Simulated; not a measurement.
**CHB (triplet): correlated methods under varied settings at scale of all distances = 1.766**

Aim: run CHB (triplet) at one geometry under a spread of methods and options, and see what each costs and gives.

Program: an electronic-structure code, Gaussian basis. Level of theory: the settings change from run to run. These are calculated values, not measurements.

14 further runs of the same task are left out: 13 that didn't finish, 1 set aside as unsound or not needed.

## 1. What is computed

The geometry derives from a PBE0/def2-TZVP stationary point (not a proven minimum). All distances are scaled together.

3 atoms, charge 0, spin multiplicity 3.

Atoms are counted from 1 here; the program's logs count them from 0.

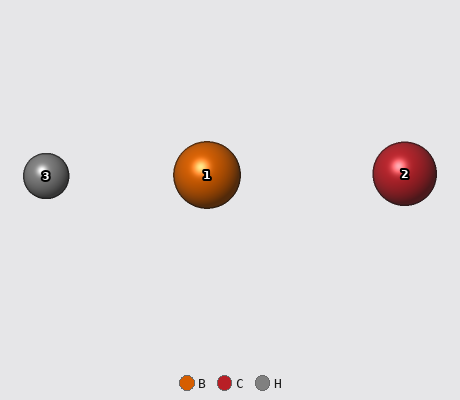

The geometry (boron orange, carbon red, hydrogen grey); atoms are numbered from 1 in the order of the file.

## 2. CCSDT on ROHF/6-31G

in.yaml reads:

```yaml
crystal:
  periodic: [false, false, false]
  atoms:
    - {symbol: B, position_ang: [0.000000, 0.000000, 0.159062]}
    - {symbol: C, position_ang: [0.000000, 0.000000, -2.399729]}
    - {symbol: H, position_ang: [0.000000, 0.000000, 2.240667]}
basis:
  gaussian: {orbitals: 6-31G, fitting: {mean_field: def2-universal-jkfit}}
magnetization: {spin_polarized: false, initial_magnetization: 2}
correlation: {method: ccsdt, electrons: outside_noble_gas}
scf: {omitted_lower_state_checks: [cluster_reference]}
```

Command:

```console
> dft run in.yaml --threads 1 --pin off --events-out ev --progress --plain --max-ram 2393MiB
```

Standard output (excerpt; [...] marks lines left out):

```text
Functional definition: HF
  name "HF"
  cite "Fock, Z. Phys. 61, 126 (1930) doi:10.1007/BF01340294"
  parent pbe
[...]
168 factors; integrals over basis functions are off by at most 1.4e-1 eV
[...]
mean field -1706.32371098 eV, -62.7062397909 hartree, gradient 2.7e-6 eV, S^2 2.000000; 8 other end points of the search recorded, 0 dependent functions left out
2 core orbitals not correlated: weight in the atoms' cores, before any rotation towards them, 1.000 or more for the frozen orbitals, at most 0.000 for the correlated occupied ones
reference -1706.32371098 eV, -62.7062397909 hartree; 5, 3 occupied and 13, 15 virtual orbitals, 168 factors
second order -2.15833031 eV of doubles, -0.02684729 eV of singles
cycle   1  -2.91243685 eV  change   -7.3e-1 eV  update   1.1e-1
[...]
cycle  35  -3.81187522 eV  change    3.2e-7 eV  update   5.0e-7
Total energy: -1710.13558620 eV, -62.8463236213 hartree
Checks for a lower state left out: cluster_reference
```

Run time: 1.4 s. Hardware: 1 thread of Intel Xeon Platinum 8488C, shared host.

From the report: correlation -3.8119 eV; T1 0.061; largest double amplitude 0.26.

## 3. NEVPT2(6,7)/6-31G

in.yaml reads:

```yaml
crystal:
  periodic: [false, false, false]
  atoms:
    - {symbol: B, position_ang: [0.000000, 0.000000, 0.159062]}
    - {symbol: C, position_ang: [0.000000, 0.000000, -2.399729]}
    - {symbol: H, position_ang: [0.000000, 0.000000, 2.240667]}
basis:
  gaussian: {orbitals: 6-31G}
magnetization: {spin_polarized: false, initial_magnetization: 2}
correlation: {method: sc_nevpt2, electrons: outside_noble_gas, active_space: {window: {electrons: 6, orbitals: 7}, states: [{multiplicity: 3, weights: [1, 0.5, 1, 1]}], root: 1}}
```

Same command.

Standard output (excerpt; [...] marks lines left out):

```text
Functional definition: HF
  name "HF"
  cite "Fock, Z. Phys. 61, 126 (1930) doi:10.1007/BF01340294"
  parent pbe
[...]
446 factors; integrals over basis functions are off by at most 8.6e-8 eV
[...]
mean field -1706.32405951 eV, -62.7062525991 hartree, gradient 7.7e-6 eV, S^2 2.000000; 8 other end points of the search recorded, 0 dependent functions left out
reference -1706.32405951 eV, -62.7062525991 hartree; 7, 5 occupied and 13, 15 virtual orbitals, 446 factors
state -1708.14943580 eV, -62.7733339405 hartree
state -1707.40062302 eV, -62.7458155781 hartree
state -1707.38940987 eV, -62.7454035025 hartree
state -1706.81041181 eV, -62.7241257164 hartree
state -1708.14943580 eV, -62.7733339405 hartree; corrected -1709.26028160 eV, -62.8141567707 hartree
state -1707.40062302 eV, -62.7458155781 hartree; corrected -1708.49634406 eV, -62.7860825838 hartree
[...]
state -1706.92534593 eV, -62.7283494674 hartree
state -1706.48303069 eV, -62.7120946820 hartree
state -1708.35626598 eV, -62.7809348094 hartree; corrected -1709.36943756 eV, -62.8181681781 hartree
state -1706.93621578 eV, -62.7287489272 hartree; corrected -1707.89202894 eV, -62.7638744128 hartree
state -1706.92534593 eV, -62.7283494674 hartree; corrected -1707.88838141 eV, -62.7637403685 hartree
state -1706.48303069 eV, -62.7120946820 hartree; corrected -1707.40459132 eV, -62.7459614106 hartree
state -1708.14943580 eV, -62.7733339405 hartree; corrected -1709.26028160 eV, -62.8141567707 hartree
state -1707.40062302 eV, -62.7458155781 hartree; corrected -1708.49634406 eV, -62.7860825838 hartree
state -1707.38940987 eV, -62.7454035025 hartree; corrected -1708.48283534 eV, -62.7855861475 hartree
state -1706.81041181 eV, -62.7241257164 hartree; corrected -1707.84096853 eV, -62.7619979773 hartree
the orbitals are reached from a further start. From the first start the search ends at -1707.20886997 eV, -62.7387687838 hartree
Total energy: -1708.49634406 eV, -62.7860825838 hartree
```

It took 7 s on 1 thread of Intel Xeon Platinum 8488C, shared host.

From the report: 617 determinants; active occupations (of the averaged states) 1.91, 1.67, 0.71, 0.65, 0.57, 0.34, 0.15.

## 4. CCSDT on ROHF/6-31G

in.yaml reads:

```yaml
crystal:
  periodic: [false, false, false]
  atoms:
    - {symbol: B, position_ang: [0.000000, 0.000000, 0.159062]}
    - {symbol: C, position_ang: [0.000000, 0.000000, -2.399729]}
    - {symbol: H, position_ang: [0.000000, 0.000000, 2.240667]}
basis:
  gaussian: {orbitals: 6-31G}
magnetization: {spin_polarized: false, initial_magnetization: 2}
correlation: {method: ccsdt, electrons: valence, diis_vectors: 1}
output: {forces: true}
```

The command is unchanged.

Standard output (excerpt; [...] marks lines left out):

```text
Functional definition: HF
  name "HF"
  cite "Fock, Z. Phys. 61, 126 (1930) doi:10.1007/BF01340294"
  parent pbe
[...]
446 factors; integrals over basis functions are off by at most 8.6e-8 eV
[...]
mean field -1706.32405951 eV, -62.7062525991 hartree, gradient 7.7e-6 eV, S^2 2.000000; 13 other end points of the search recorded, 0 dependent functions left out
[...]
determinant -1706.32405951 eV, -62.7062525991 hartree, with singles and doubles -1709.93373464 eV, -62.8389057134 hartree
determinant -1705.61654755 eV, -62.6802520140 hartree, with singles and doubles -1709.26887567 eV, -62.8144725968 hartree
determinant -1703.62535092 eV, -62.6070768875 hartree, with singles and doubles -1706.44349511 eV, -62.7106417763 hartree
determinant -1703.58836693 eV, -62.6057177510 hartree, with singles and doubles -1706.78208899 eV, -62.7230848720 hartree
[...]
unrestricted determinant -1706.86771146 eV, -62.7262314398 hartree, S^2 2.6312
2 core orbitals not correlated: weight in the atoms' cores, before any rotation towards them, 1.000 or more for the frozen orbitals, at most 0.000 for the correlated occupied ones
reference -1706.32405951 eV, -62.7062525991 hartree; 5, 3 occupied and 13, 15 virtual orbitals, 446 factors
second order -2.15938593 eV of doubles, -0.02684178 eV of singles
cycle   1  -2.91233921 eV  change   -7.3e-1 eV  update   1.1e-1
[...]
cycle  26  -3.81192467 eV  change   -5.9e-8 eV  update   2.4e-7
[...]
Total energy: -1710.13598418 eV, -62.8463382469 hartree
Atom 0 at     0.000000     0.000000     0.159062 Å, force    -0.000000     0.000000     0.524105 eV/Å
Atom 1 at     0.000000     0.000000    -2.399729 Å, force     0.000000    -0.000000     1.347245 eV/Å
Atom 2 at     0.000000     0.000000     2.240667 Å, force     0.000000    -0.000000    -1.871350 eV/Å
Dipole moment:     0.000000    -0.000000     0.169801 e Å
```

Wall time 8 s (1 thread of Intel Xeon Platinum 8488C, shared host).

From the report: correlation -3.8119 eV; T1 0.061; largest double amplitude 0.26.

## 5. BCCD(T) on UHF/STO-3G

in.yaml reads:

```yaml
crystal:
  periodic: [false, false, false]
  atoms:
    - {symbol: B, position_ang: [0.000000, 0.000000, 0.159062]}
    - {symbol: C, position_ang: [0.000000, 0.000000, -2.399729]}
    - {symbol: H, position_ang: [0.000000, 0.000000, 2.240667]}
basis:
  gaussian: {orbitals: STO-3G}
magnetization: {spin_polarized: true, initial_magnetization: 2}
correlation: {method: bccd_t, electrons: outside_noble_gas}
scf: {lower_state_search: full}
```

Same command.

Standard output (excerpt; [...] marks lines left out):

```text
Functional definition: HF
  name "HF"
  cite "Fock, Z. Phys. 61, 126 (1930) doi:10.1007/BF01340294"
  parent pbe
[...]
136 factors; integrals over basis functions are off by at most 6.3e-5 eV
[...]
mean field -1682.90527817 eV, -61.8456282584 hartree, gradient 3.5e-6 eV, S^2 2.738451; 53 other end points of the search recorded, 0 dependent functions left out
determinant -1682.90527817 eV, -61.8456282584 hartree, with singles and doubles -1685.27127219 eV, -61.9325769351 hartree
determinant -1682.77238773 eV, -61.8407446250 hartree, with singles and doubles -1685.21025991 eV, -61.9303347752 hartree
determinant -1682.43421269 eV, -61.8283169215 hartree, with singles and doubles -1684.80959216 eV, -61.9156105070 hartree
determinant -1682.30229691 eV, -61.8234691061 hartree, with singles and doubles -1683.98631771 eV, -61.8853557291 hartree
[...]
determinant -1682.90527817 eV, -61.8456282584 hartree, with singles and doubles -1685.34391662 eV, -61.9352465687 hartree
determinant -1682.77238773 eV, -61.8407446250 hartree, with singles and doubles -1685.32071899 eV, -61.9343940716 hartree
determinant -1682.43421269 eV, -61.8283169215 hartree, with singles and doubles -1684.84813334 eV, -61.9170268693 hartree
determinant -1681.02455582 eV, -61.7765129869 hartree, with singles and doubles -1684.84791518 eV, -61.9170188521 hartree
2 core orbitals not correlated: weight in the atoms' cores, before any rotation towards them, 1.000 or more for the frozen orbitals, at most 0.000 for the correlated occupied ones
reference -1682.90527817 eV, -61.8456282584 hartree; 5, 3 occupied and 4, 6 virtual orbitals, 136 factors
second order -0.86674952 eV of doubles, -0.00000000 eV of singles
cycle   1  -2.95634715 eV  change   -5.2e-1 eV  update   1.0e-1
[...]
cycle  21  -2.43429782 eV  change   -4.7e-6 eV  update   9.6e-6
perturbative correction -0.03159840 eV, -0.0011612198 hartree
Total energy: -1685.37117439 eV, -61.9362482732 hartree
```

It took 1.4 s on 1 thread of Intel Xeon Platinum 8488C, shared host.

From the report: ⟨S²⟩ of the determinant 2.738 (pure triplet: 2.00); correlation -2.4659 eV; largest double amplitude 0.29. The determinant is far from a pure spin state, so its energy mixes those of several spin states (harmless only where they are near-degenerate, as at dissociation).

## 6. MRCISD+Q(4,7)/6-31G

in.yaml reads:

```yaml
crystal:
  periodic: [false, false, false]
  atoms:
    - {symbol: B, position_ang: [0.000000, 0.000000, 0.159062]}
    - {symbol: C, position_ang: [0.000000, 0.000000, -2.399729]}
    - {symbol: H, position_ang: [0.000000, 0.000000, 2.240667]}
basis:
  gaussian: {orbitals: 6-31G}
magnetization: {spin_polarized: false, initial_magnetization: 2}
correlation: {method: fic_mrcisd_q, electrons: outside_noble_gas, active_space: {window: {electrons: 4, orbitals: 7}}}
scf: {lower_state_search: light}
```

Same command.

Standard output (excerpt; [...] marks lines left out):

```text
Functional definition: HF
  name "HF"
  cite "Fock, Z. Phys. 61, 126 (1930) doi:10.1007/BF01340294"
  parent pbe
[...]
285 factors; integrals over basis functions are off by at most 1.8e-4 eV
[...]
mean field -1706.32403428 eV, -62.7062516719 hartree, gradient 7.7e-6 eV, S^2 2.000000; 8 other end points of the search recorded, 0 dependent functions left out
reference -1706.32403428 eV, -62.7062516719 hartree; 7, 5 occupied and 13, 15 virtual orbitals, 285 factors
state -1707.67243784 eV, -62.7558045885 hartree
contracted CI cycle   1: correlation 0.00000000 eV, 0.0000000000 hartree, residual 8.69e0 eV
contracted CI cycle   2: correlation -1.98217906 eV, -0.0728437369 hartree, residual 2.96e0 eV
contracted CI cycle   3: correlation -2.23522337 eV, -0.0821429439 hartree, residual 1.50e0 eV
contracted CI cycle   4: correlation -2.28627299 eV, -0.0840189827 hartree, residual 5.60e-1 eV
contracted CI cycle   5: correlation -2.29274553 eV, -0.0842568441 hartree, residual 2.04e-1 eV
contracted CI cycle   6: correlation -2.29374229 eV, -0.0842934745 hartree, residual 8.33e-2 eV
contracted CI cycle   7: correlation -2.29393455 eV, -0.0843005399 hartree, residual 3.37e-2 eV
contracted CI cycle   8: correlation -2.29396233 eV, -0.0843015607 hartree, residual 1.21e-2 eV
contracted CI cycle   9: correlation -2.29396647 eV, -0.0843017127 hartree, residual 5.19e-3 eV
contracted CI cycle  10: correlation -2.29396723 eV, -0.0843017409 hartree, residual 2.40e-3 eV
contracted CI cycle  11: correlation -2.29396738 eV, -0.0843017464 hartree, residual 1.05e-3 eV
contracted CI cycle  12: correlation -2.29396741 eV, -0.0843017474 hartree, residual 4.21e-4 eV
state -1707.67243784 eV, -62.7558045885 hartree; corrected -1710.18058106 eV, -62.8479771520 hartree
Total energy: -1710.18058106 eV, -62.8479771520 hartree
```

It took 1.2 s on 1 thread of Intel Xeon Platinum 8488C, shared host.

From the report: 112 determinants; active occupations 1.76, 0.98, 0.98, 0.20, 0.03, 0.02, 0.02.

(Continued in part 2 of 2.)
